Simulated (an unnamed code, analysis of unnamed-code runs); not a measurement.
## Al_N in AlN (F-43m), charge −2

Aim: the structure, spin and electronic states of Al_N in AlN (F-43m) with charge −2. The model is a cell of 54 host atoms with 1 N taken out and 1 Al put in.

Main program and level: unnamed code; plane-wave PAW DFT, PBE; relaxation and single points of a defect supercell at fixed charge in a uniform background.

## Step 1: The structure

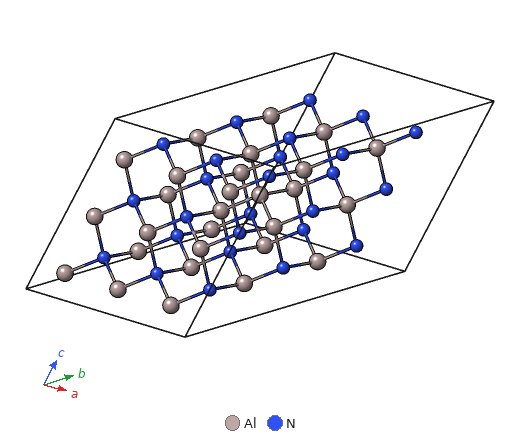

The cell as given, from a free direction (aluminium light grey, nitrogen blue).

The cell holds 54 atoms: 28 Al and 26 N. Its edges and angles: a = 9.339 Å, b = 9.339 Å, c = 9.339 Å, α = 60.0°, β = 60.0°, γ = 60.0°. It derives from AlN (space group F-43m). Nearest the centre at fractional (0.417, 0.417, 0.417): Al28 at 0.00 Å, Al29 at 1.91 Å, Al45 at 1.91 Å, Al33 at 1.91 Å, Al27 at 1.91 Å, N46 at 3.11 Å, N34 at 3.11 Å, N30 at 3.11 Å. The cell carries charge −2.

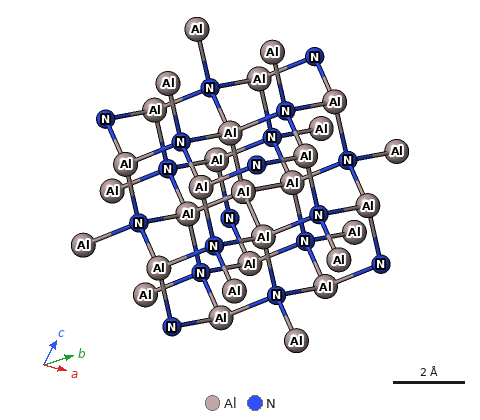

The atoms within 5 Å of the centre.

Structure file:

```xyz
54
Lattice="0.0000 6.6037 6.6037 6.6037 0.0000 6.6037 6.6037 6.6037 0.0000" Properties=species:S:1:pos:R:3 pbc="T T T"
Al    0.0000    0.0000    0.0000
N     1.1006    1.1006    1.1006
Al    2.2012    2.2012    0.0000
N     3.3019    3.3019    1.1006
Al    4.4025    4.4025    0.0000
N     5.5031    5.5031    1.1006
Al    2.2012    0.0000    2.2012
N     3.3019    1.1006    3.3019
Al    4.4025    2.2012    2.2012
N     5.5031    3.3019    3.3019
Al    6.6037    4.4025    2.2012
N     7.7044    5.5031    3.3019
Al    4.4025    0.0000    4.4025
N     5.5031    1.1006    5.5031
Al    6.6037    2.2012    4.4025
N     7.7044    3.3019    5.5031
Al    8.8050    4.4025    4.4025
N     9.9056    5.5031    5.5031
Al    0.0000    2.2012    2.2012
N     1.1006    3.3019    3.3019
Al    2.2012    4.4025    2.2012
N     3.3019    5.5031    3.3019
Al    4.4025    6.6037    2.2012
N     5.5031    7.7044    3.3019
Al    2.2012    2.2012    4.4025
N     3.3019    3.3019    5.5031
Al    4.4025    4.4025    4.4025
Al    5.5031    5.5031    5.5031
Al    6.6037    6.6037    4.4025
N     7.7044    7.7044    5.5031
Al    4.4025    2.2012    6.6037
N     5.5031    3.3019    7.7044
Al    6.6037    4.4025    6.6037
N     7.7044    5.5031    7.7044
Al    8.8050    6.6037    6.6037
N     9.9056    7.7044    7.7044
Al    0.0000    4.4025    4.4025
N     1.1006    5.5031    5.5031
Al    2.2012    6.6037    4.4025
N     3.3019    7.7044    5.5031
Al    4.4025    8.8050    4.4025
N     5.5031    9.9056    5.5031
Al    2.2012    4.4025    6.6037
N     3.3019    5.5031    7.7044
Al    4.4025    6.6037    6.6037
N     5.5031    7.7044    7.7044
Al    6.6037    8.8050    6.6037
N     7.7044    9.9056    7.7044
Al    4.4025    4.4025    8.8050
N     5.5031    5.5031    9.9056
Al    6.6037    6.6037    8.8050
N     7.7044    7.7044    9.9056
Al    8.8050    8.8050    8.8050
N     9.9056    9.9056    9.9056
```

Screening for the image-charge correction: ε∞ = 4.64, ε0 = 8.51, computed on the host (DFPT, PBEsol, on the r2SCAN cell), and a cell off the functional's own equilibrium shifts the ionic part.

The cell's shortest repeat is 9.3 Å.

## Step 2: Relaxing the atoms, PBE

Random displacements of about 0.05 Å break the site symmetry at the start, so that the relaxation can reach a distorted minimum if there is one. Forces are taken at the zone centre alone. The cell holds 2 electrons more than the neutral one, with a uniform background that keeps it neutral on the whole.

The input, qm2.relax_smeared/input.yaml:

```yaml
crystal:
  lattice:
    - [0.0, 2.20124979, 2.20124979]
    - [2.20124979, 0.0, 2.20124979]
    - [2.20124979, 2.20124979, 0.0]
  atoms:
    - { symbol: Al, position: [0.0, 0.0, 0.0] }
    - { symbol: "N", position: [0.25, 0.25, 0.25] }
  supercell: [3, 3, 3]
  defects: [{ substitution: { at: 27, symbol: Al } }]
total_charge: -2
basis:
  ecutwfc: 420
  xc_grid: 2
hamiltonian:
  xc: pbe
  pseudopotentials: { kind: paw, paw: { folder: soft_1 } }
kpoints:
  mp_grid: { grid: [1, 1, 1] }
scf:
  occupations: { method: fermi_dirac, width: 0.01 }
  max_iter: 80
output:
  forces: true
  charged_corrections: { epsilon: 4.64, static_epsilon: 8.51 }
relax:
  f_tol: 0.01
  max_steps: 80
  random_displacement: { amplitude: 0.05, seed: 9921 }
checkpoint:
  write: "../qm2.relax_smeared.run"
  compress: false
  write_wavefunctions: true
  write_every: 100000
```

Launch:

```sh
$ dft run input.yaml --threads 4 --pin off --max-ram 7536MiB --backend cpu --events-out ev --progress --plain --runs-dir out
```

Numbers of over 12 decimals in the logs are rounded to 6 here.

Output:

```text
[... repeated set-up lines and file paths are left out, and long positions are rounded to six places ...]
Engine: dft, aarch64-unknown-linux-gnu
Pseudopotentials: kind: paw
Pseudopotential: Al, paw, valence charge 3, recommended cutoff 420 eV (normal), soft_1/Al.paw
Pseudopotential: N, paw, valence charge 5, recommended cutoff 420 eV (normal), soft_1/N.paw
Functional definition: PBE
  parameter kappa = 0.804
  parameter beta = 0.066725
  exchange = pbe_x(kappa = kappa, mu = beta*pi^2/3)
  correlation = pbe_c(beta = beta)
Crystal: 54 atoms, lattice volume = 575.972 Å³
Basis set: ecut = 420 eV, 11191 PW (Γ), exchange–correlation on 128×128×128 points (8 copies of the dense FFT grid, shifted against one another)
Bands: 162, of which v1, the nominal top of the filled ones, is band 108 counted from 1 (107 counted from 0)
Symmetry: 1 space group operations
k-points: 1
Non-local potential: Al, projectors of the file, l = 0: 2, l = 1: 2, l = 2: 1
Non-local potential: N, projectors of the file, l = 0: 2, l = 1: 2, l = 2: 1
PAW form: soft (Blöchl's): semilocal exchange-correlation on the pseudo side does not see the compensation charge
PAW one-centre angular grid: Al, 110 points (default); XC on 64 Gauss nodes
PAW one-centre angular grid: N, 110 points (default); XC on 64 Gauss nodes
Initial density: superposition of atomic densities (chi_scale 0.1, normalization cell, long waves kept (reshape's long-wave potential 0.30 eV rms))
Initial wavefunctions: pseudopotential atomic-orbital guess
Functional: x = pbe(κ = 0.804, μ = 0.219515), c = pbe(β = 0.066725)
SCF iter   1: F=—  HF=-25101.764850 eV  |F-HF|=—  |Δ(HF+E_count)|=         —  Δρ=1.25e-1  dr2=1.27e2  ethr=3.10e-3  ⟨swp⟩=6.0  Hψ=720  notcnv=0  defer=28
preconditioner: auto → Resta (q_TF=auto, 2.317 Å⁻¹)  ε∞=3.8  [insulator: Δε(μ)=3.579 eV  Ē_g=13.552 eV  σ=0.010 eV  W_gap=1.00  n_scr=112 (ndim 8)  ℏωp=22.7 eV  f_vac=0.000  D(μ)=0.00/eV (n_scr^D=0)  ε∞_Penn≈3.8]
SCF iter   2: F=—  HF=-25065.514041 eV  |F-HF|=—  |Δ(HF+E_count)|=    3.63e1  Δρ=4.61e-2  dr2=1.31e1  ethr=3.10e-3  ⟨swp⟩=4.0  Hψ=369  notcnv=0  defer=47
SCF iter   3: F=—  HF=-25062.616659 eV  |F-HF|=—  |Δ(HF+E_count)|=    2.90e0  Δρ=2.09e-2  dr2=2.08e0  ethr=3.10e-3  ⟨swp⟩=2.0  Hψ=238  notcnv=0  defer=47
SCF iter   4: F=—  HF=-25062.361177 eV  |F-HF|=—  |Δ(HF+E_count)|=   2.55e-1  Δρ=4.12e-3  dr2=7.40e-2  ethr=9.61e-4  ⟨swp⟩=2.0  Hψ=194  notcnv=0  defer=47
SCF iter   5: F=—  HF=-25062.380944 eV  |F-HF|=—  |Δ(HF+E_count)|=   1.98e-2  Δρ=1.10e-3  dr2=9.34e-3  ethr=3.43e-5  ⟨swp⟩=2.0  Hψ=178  notcnv=0  defer=47
SCF iter   6: F=—  HF=-25062.380111 eV  |F-HF|=—  |Δ(HF+E_count)|=   8.32e-4  Δρ=4.56e-4  dr2=1.18e-3  ethr=4.32e-6  ⟨swp⟩=2.0  Hψ=229  notcnv=0  defer=47
SCF iter   7: F=—  HF=-25062.380778 eV  |F-HF|=—  |Δ(HF+E_count)|=   6.66e-4  Δρ=1.33e-4  dr2=1.72e-4  ethr=5.45e-7  ⟨swp⟩=2.0  Hψ=269  notcnv=0  defer=47
SCF iter   8: F=—  HF=-25062.380767 eV  |F-HF|=—  |Δ(HF+E_count)|=   1.08e-5  Δρ=4.49e-5  dr2=1.18e-5  ethr=7.96e-8  ⟨swp⟩=2.0  Hψ=197  notcnv=0  defer=47
SCF iter   9: F=-25062.380765 eV  HF=-25062.380766 eV  |F-HF|=1.02e-6  |Δ(HF+E_count)|=   1.20e-6  Δρ=1.65e-5  dr2=1.57e-6  ethr=1.16e-9  ⟨swp⟩=4.0  Hψ=436  notcnv=0
SCF 1 converged in 9 iterations: F = -25062.380765 eV  dr2 = 1.57e-6
  greatest PAW one-centre occupation: 0.789 electrons in one spin orbital (limit 2), on the N atom at site 9 (counted from 0), in its partial waves of l = 0
relax step   1: F+E_penalty+E_count = -25062.38076462 eV  Δ(F+E_penalty+E_count) = +0.000e0 eV  max|allowed force component| = 6.749e0 eV/Å  Δτ_max = 0.0000 Å  (9 SCF iters, dr2 threshold 2.50e-6 eV, accepted)
[... the SCF cycles and remarks between the steps are left out from here to the last step ...]
relax step   2: F+E_penalty+E_count = -25068.23010978 eV  Δ(F+E_penalty+E_count) = -5.849e0 eV  max|allowed force component| = 2.114e0 eV/Å  Δτ_max = 0.1976 Å  (6 SCF iters, dr2 threshold 1.00e-4 eV, accepted)
relax step   3: F+E_penalty+E_count = -25069.35262700 eV  Δ(F+E_penalty+E_count) = -1.123e0 eV  max|allowed force component| = 4.739e-1 eV/Å  Δτ_max = 0.1351 Å  (9 SCF iters, dr2 threshold 1.00e-4 eV, accepted)
relax step   4: F+E_penalty+E_count = -25069.39434301 eV  Δ(F+E_penalty+E_count) = -4.172e-2 eV  max|allowed force component| = 8.696e-2 eV/Å  Δτ_max = 0.0319 Å  (5 SCF iters, dr2 threshold 1.40e-5 eV, accepted)
relax step   5: F+E_penalty+E_count = -25069.39702101 eV  Δ(F+E_penalty+E_count) = -2.678e-3 eV  max|allowed force component| = 2.163e-2 eV/Å  Δτ_max = 0.0124 Å  (5 SCF iters, dr2 threshold 4.73e-7 eV, accepted)
SCF iter   1: F=—  HF=-25069.396568 eV  |F-HF|=—  |Δ(HF+E_count)|=         —  Δρ=2.82e-4  dr2=7.88e-4  ethr=2.63e-6  ⟨swp⟩=4.0  Hψ=371  notcnv=0  defer=47
SCF iter   2: F=—  HF=-25069.396427 eV  |F-HF|=—  |Δ(HF+E_count)|=   1.41e-4  Δρ=1.37e-4  dr2=1.10e-4  ethr=3.65e-7  ⟨swp⟩=2.0  Hψ=190  notcnv=0  defer=47
SCF iter   3: F=—  HF=-25069.396398 eV  |F-HF|=—  |Δ(HF+E_count)|=   2.88e-5  Δρ=5.04e-5  dr2=1.30e-5  ethr=5.08e-8  ⟨swp⟩=2.0  Hψ=180  notcnv=0  defer=47
SCF iter   4: F=—  HF=-25069.397254 eV  |F-HF|=—  |Δ(HF+E_count)|=   8.56e-4  Δρ=1.64e-5  dr2=1.36e-6  ethr=6.03e-9  ⟨swp⟩=2.0  Hψ=220  notcnv=0  defer=47
SCF iter   5: F=-25069.397254 eV  HF=-25069.397254 eV  |F-HF|=5.95e-9  |Δ(HF+E_count)|=   1.42e-7  Δρ=3.93e-6  dr2=7.18e-8  ethr=4.63e-11  ⟨swp⟩=2.0  Hψ=495  notcnv=0
SCF 6 converged in 5 iterations: F = -25069.397254 eV  dr2 = 7.18e-8
relax step   6: F+E_penalty+E_count = -25069.39725405 eV  Δ(F+E_penalty+E_count) = -2.330e-4 eV  max|allowed force component| = 1.491e-3 eV/Å  Δτ_max = 0.0046 Å  (5 SCF iters, accepted)
NSCF: frozen V_eff on 1 k-points
the band table was solved once a step of the walk had ended and its energy, with any forces and stress, was formed, with the checks that follow a solve (869 applications of the Hamiltonian). They found nothing against the state; [...]
SCF converged after 5 iterations
Free energy (F): -25069.397254 eV
Harris-Foulkes:  -25069.397254 eV  (|F-HF|=5.95e-9)
Internal energy: -25069.397253 eV  (E = F + TS)
E sigma→0 (E₀):  -25069.397254 eV
Entropy (-TS):   -0.000001 eV (-0.000 meV/atom)
Fermi energy:    10.458838 eV
--- Per-component energies (eV) ---
  E_band       = 442.433857
  E_kinetic    = 4180.635806
  E_local      = -5674.081799  (includes V_loc(G=0)·N_el)
  E_nonlocal   = 1186.094053
  E_hartree    = 2129.692487
  E_xc         = -2673.389671
  E_vxc        = -2869.272633  (∫ρ·V_xc dr)
  E_paw        = -16490.741619  (= ΣΔE_a)
  E_vpaw       = -640.349399  (= ΣTr[D̂ρ^β])
  E_aug_tail   = 0.022783  (compensation charges beyond the density's cutoff)
  E_ewald      = -7727.629294
  E_smearing   = -0.000001  (= −TS)
  E_closure    = -0.000000  (closes the sum)
  E_deformation_potential = -34.111598  (in the stress; not in F)
  Σ components = -25069.397254   (vs F -25069.397254, Δ=0.00e0)
--- Forces (eV/Å), atoms counted from 1 ---
  atom   1  Al     0.00071098     0.00089870     0.00093555
  atom   2  N      0.00035557     0.00027404     0.00036454
  [... 9 atoms left out ...]
  atom  12  N      0.00005871    -0.00038578    -0.00082754
  [... 3 atoms left out ...]
  atom  16  N      0.00039811    -0.00021911    -0.00014692
  [... 10 atoms left out ...]
  atom  27  Al     0.00053710    -0.00079771    -0.00015769
  atom  28  Al     0.00017730    -0.00032355    -0.00022956
  atom  29  Al     0.00008312     0.00019977     0.00044985
  atom  30  N      0.00016721     0.00013333     0.00067374
  [... 2 atoms left out ...]
  atom  33  Al     0.00049203    -0.00089807    -0.00042719
  atom  34  N      0.00037578     0.00045569     0.00007318
  [... 10 atoms left out ...]
  atom  45  Al    -0.00000695     0.00089921    -0.00032626
  atom  46  N      0.00047110     0.00016630     0.00020041
  [... 8 atoms left out ...]
  max |Σ_I F_I| component: 7.94e-5 eV/Å
--- Charged-cell corrections in eV (Makov–Payne, q = -2.000 e, ε = 8.510) ---
  F (periodic)     = -25069.397254  (uncorrected; the corrections below are reported, never added to it)
  E_corr1          = +1.174784  (monopole, q²α_M/2εL)
  F Makov-Payne    = -25068.222470  (F + E_corr1; no measured alignment; for a localised charge, not one spread in a band: unchecked)
  no potential alignment in this run, which stands beside a crystal: run the host's input off dft write-host-input, and read the two finished runs by dft place-levels (neither reads a slab, a wire or a sheet, whose cell leaves a vacuum)
--- Band table (eV) ---
  k-point 0: bands = ["-8.0771", "-6.8202", "-6.8202", "-6.8201", [... 154 left out ...] "17.5493", "17.5494", "18.0160", "18.0161"]
--- Relaxed structure (6 steps of the walk, 6 accepted, 0 SCFs on fresh bases) ---
  F+E_penalty+E_count = -25069.39725405 eV   max|allowed force component| = 1.491e-3 eV/Å
  atoms:
    - { symbol: Al, position: [0.000271, -1.8394226479754385e-5, 0.000103] }
    - { symbol: N, position: [0.083858, 0.083539, 0.083678] }
    [... 9 atoms left out ...]
    - { symbol: N, position: [0.072656, 0.416251, 0.761598] }
    [... 3 atoms left out ...]
    - { symbol: N, position: [0.072676, 0.761434, 0.416381] }
    [... 10 atoms left out ...]
    - { symbol: Al, position: [0.321686, 0.321346, 0.321492] }
    - { symbol: Al, position: [0.416976, 0.416496, 0.416732] }
    - { symbol: Al, position: [0.321665, 0.321333, 0.702401] }
    - { symbol: N, position: [0.416541, 0.416253, 0.761624] }
    [... 2 atoms left out ...]
    - { symbol: Al, position: [0.321697, 0.702185, 0.321501] }
    - { symbol: N, position: [0.416551, 0.761463, 0.416387] }
    [... 10 atoms left out ...]
    - { symbol: Al, position: [0.702629, 0.321326, 0.321458] }
    - { symbol: N, position: [0.761814, 0.416248, 0.416369] }
    [... 8 atoms left out ...]
```

Wall time 25 s (4 threads of Arm Neoverse N1, shared host); peak memory 0.64 GiB.

The steps of the relaxation:

```csv
step,energy less that of the first step (eV),largest force component (eV/Å)
1,0.0000,6.7487
2,-5.8493,2.1144
3,-6.9719,0.4739
4,-7.0136,0.0870
5,-7.0163,0.0216
6,-7.0165,0.0015
```

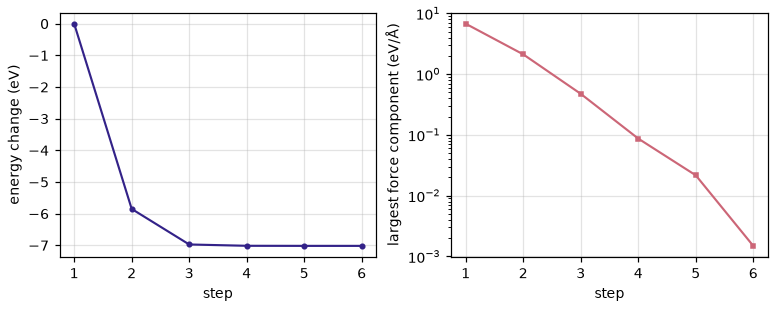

Energy and largest force along the relaxation.

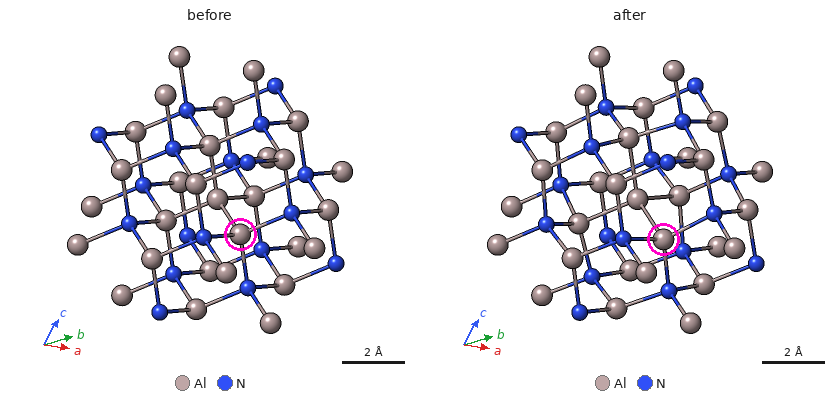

Before and after: the atoms that start within 5 Å of the centre. Al45, which moves most, is ringed if it is among them.

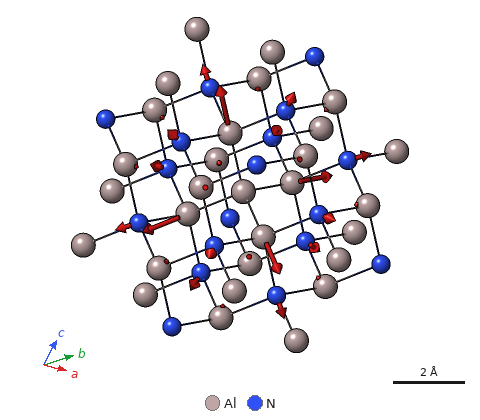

Displacements in the relaxation from the typed sites near the centre, exaggerated; the longest in the cell stands for 0.27 Å.

The atoms that moved most (Å, from the sites as typed, ahead of the random displacement):

```csv
atom,dx,dy,dz,length
Al45,-0.157,0.157,0.157,0.273
Al29,0.157,0.157,-0.157,0.272
Al27,-0.157,-0.157,-0.157,0.272
Al33,0.157,-0.157,0.157,0.272
N40,-0.074,0.074,0.004,0.105
N46,-0.004,0.074,0.074,0.105
N44,-0.074,0.004,0.074,0.105
N24,0.004,0.074,-0.074,0.105
```

The largest force component ends at 0.0015 eV/Å, within the tolerance of 0.01 eV/Å. The energy fell by 7.02 eV, counted from the randomly displaced start.

Neighbours of Al28 at the end:

```csv
atom,distance (Å)
Al45,2.178
Al29,2.178
Al27,2.178
Al33,2.178
N40,3.218
N46,3.218
N24,3.218
N30,3.218
N22,3.218
N44,3.218
N34,3.218
N26,3.218
N12,3.218
N32,3.218
N10,3.218
N16,3.218
```

(Continued in part 2 of 2.)

[Logs are printed without paths, hosts, clocks, repeated set-up lines and the standing remarks that a program may print on its own settings, such as how far it seeks lower states.]

[Hosts, paths, dates, database ids (printed as entryN), source tags and the programs' standing remarks are cut or masked in the printed files.]

[A defect's name tells the site on which it was built; relaxed atoms can leave that site.]

[For some hosts the program warned that the k-mesh of the response run may be too coarse for force constants and the static dielectric constant; such warnings are not shown here.]
